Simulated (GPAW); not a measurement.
## Electronic structure of ZrS$_{2}$ in real space

```xyz
3
Lattice="3.6914 0.0000 0.0000 -1.8457 3.1968 0.0000 0.0000 0.0000 6.0411" Properties=species:S:1:pos:R:3 pbc="T T T"
Zr    0.0000    0.0000    0.0000
S     0.0000    2.1312    1.4372
S     1.8457    1.0656    4.6038
```

Space group P-3m1; a structure from a database of computed crystals, not necessarily the ambient phase.

Method: Kohn-Sham DFT of a periodic cell, PBE, GPAW PAW data sets (gpaw-data 1.2.1) in GPAW.

Core electrons are frozen (PAW), and the valence fields are smoothed inside the atomic spheres.

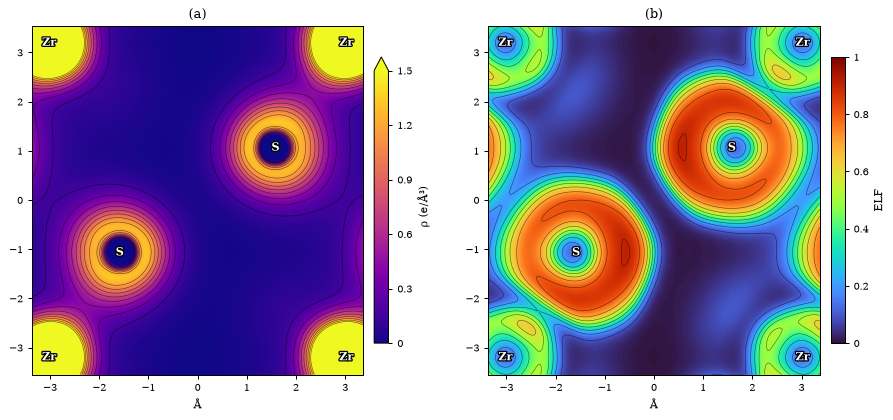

Figure 1. (a) valence electron density; (b) ELF on the (110) plane of the conventional cell.

### Describe what can be read from this map.

- The section cuts through Zr and S sites.
- Zr–S (2.57 Å): ρ is about 0.43 e/Å³ halfway; the ELF peaks at about 0.85 in the valence shell of S, 0.9 Å from its nucleus, and is about 0.40 at the midpoint.
- Between the atoms the lowest density in this plane is 0.008 e/Å³.
- The features right at Zr lie inside the PAW spheres, where the map follows smoothed inner orbitals and isn't to be read closely.

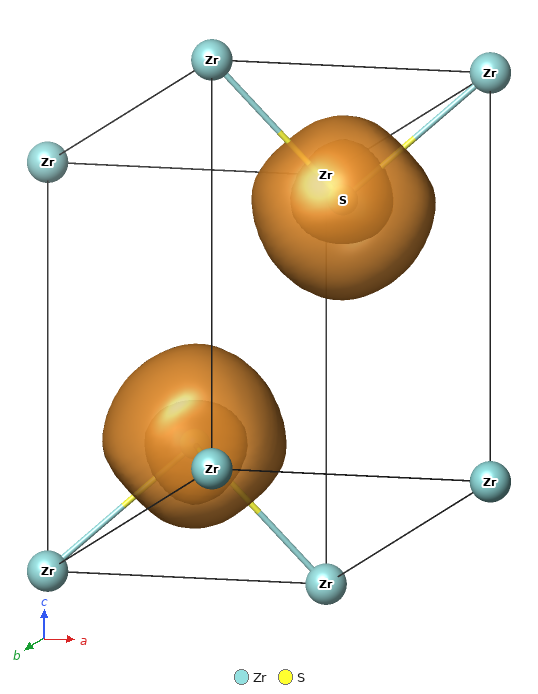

Figure 2. Isosurface of the electron localisation function at 0.75 (orange), seen at an oblique angle. Core shells and regions of very low density are left out. Sticks mark near contacts.

### What do the ELF domains correspond to?

The ELF exceeds this value in two regions wrapped around S (the valence shell of each), counted in one cell of 3 atoms. Any copies at cell faces, edges or corners count once.

### Metal or insulator at this level of theory?

It is gapped, with a Kohn–Sham gap of 1.1 eV on the k-point mesh (the band edges may lie off the mesh, which would make the gap smaller).

The PBE single point behind this (3 atoms in its input) took 36 s of wall time on one thread of Arm Neoverse V2. The host was shared with other jobs.
